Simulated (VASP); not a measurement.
# Structure of AlNi₃

AlNi₃ in the cubic space group Pm3̄m; a = 3.515 Å. The picture shows the structure after relaxing cell and atoms with PBEsol in VASP.

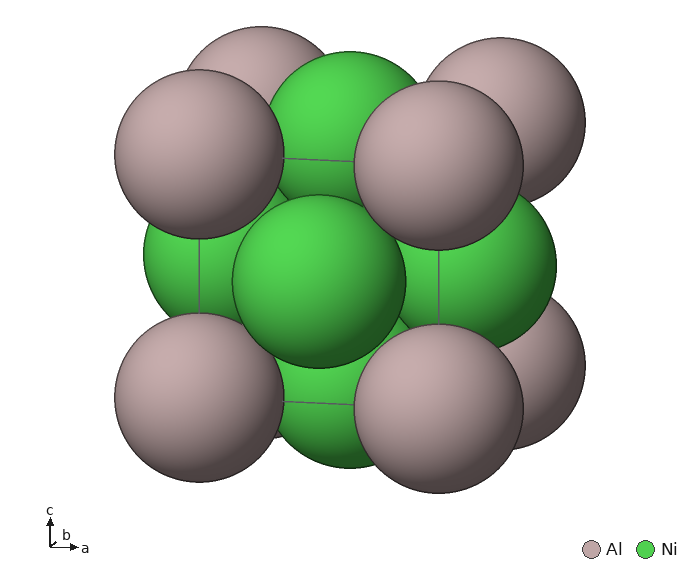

Balls are drawn so that nearest neighbours touch.

Each Al has twelve Ni neighbours, 2.49 Å away, at the corners of a regular cuboctahedron. Each Ni has eight Ni and four Al neighbours, 2.49 Å away, at the corners of a regular cuboctahedron.

With 1 formula unit in a cell of 43.4 Å³ the density is 7.76 g/cm³.

The run (VASP, cell relaxation, PBEsol, spin-polarised, AlNi3, 4 atoms, k-mesh 7×7×7, cutoff 360 eV) took 13 s on 4 MPI ranks of Intel Xeon Platinum 8259CL at 2.50GHz (Skylake/Cascade Lake), shared host.
